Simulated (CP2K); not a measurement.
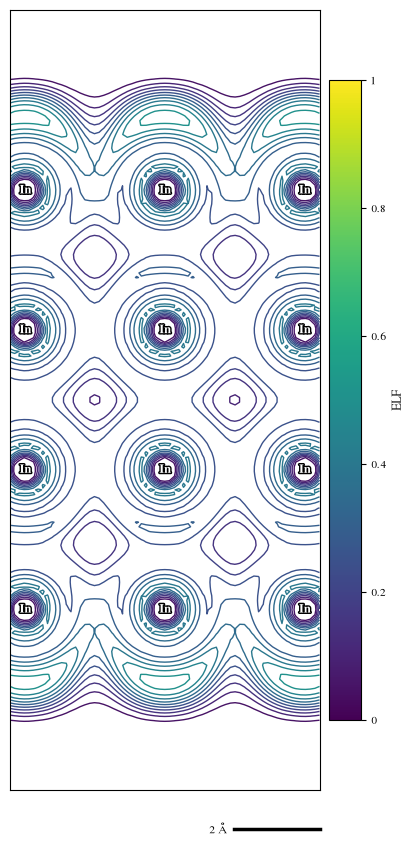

Figure 1: In (slab). Electron localisation function on the (010) plane of the calculation cell, a cut from vacuum to vacuum.

These are results of CP2K, Kohn-Sham DFT of a periodic cell, PBE, GTH-PBE with UZH-TZVP basis, not measurements.

Interpret the plot.

Answer. The plane passes through In nuclei.
In–In (3.25 Å): the ELF is about 0.30 at the midpoint: no localised pair shows between them.

Timing: the CP2K run behind this took 1.9 min of wall time on 2 MPI ranks of Arm Neoverse V1. Command: `OMP_NUM_THREADS=1 mpirun -n 2 cp2k.psmp -i in_workfunction.inp -o in_workfunction.out`. The host was shared, so the time is rough.
